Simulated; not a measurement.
# Neighbours in ZrNBr, shell by shell

ZrNBr in the orthorhombic space group Pmmn, with a = 3.607 Å, b = 4.107 Å and c = 8.789 Å. The picture shows the structure after relaxing cell and atoms with PBE with D4 dispersion.

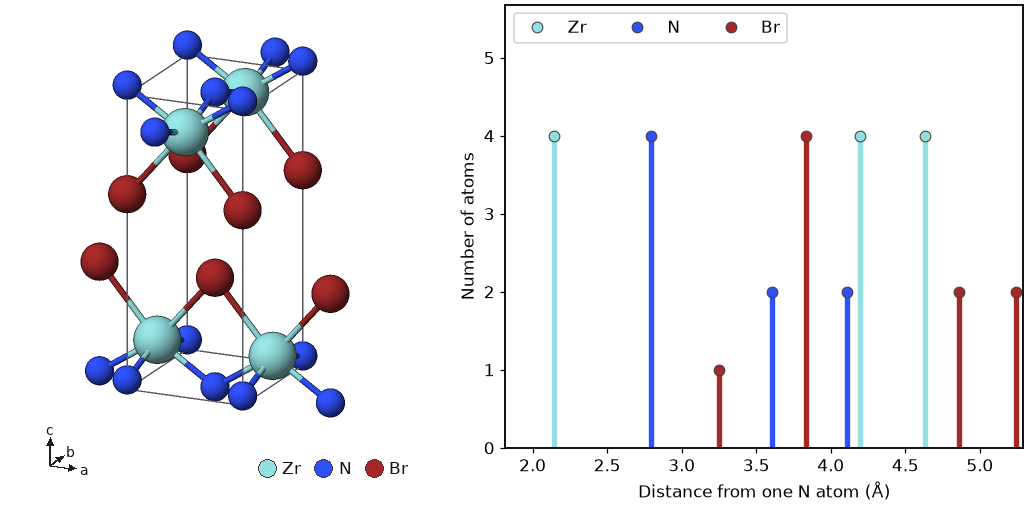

Counting outward from one N, the atoms come in shells: 4 Zr at 2.14 Å, 4 N at 2.79 Å, 1 Br at 3.25 Å and 2 N at 3.61 Å. These are the distances at which a pair distribution function of the crystal peaks. The nearest other N atoms lie 2.79 Å away, 1.30 times as far as the first shell.

| distance (Å) | element | atoms |
| --- | --- | --- |
| 2.142 | Zr | 4 |
| 2.791 | N | 4 |
| 3.253 | Br | 1 |
| 3.607 | N | 2 |
| 3.833 | Br | 4 |
| 4.107 | N | 2 |
| 4.193 | Zr | 4 |
| 4.634 | Zr | 4 |
| 4.857 | Br | 2 |
| 5.240 | Br | 2 |

Run time: 23 s on 8 threads of Intel Xeon Platinum 8375C at 2.90GHz (Ice Lake), shared host (cell relaxation, PBE+D4, ZrBrN, 6 atoms, k-mesh 6×6×4, cutoff 420 eV).
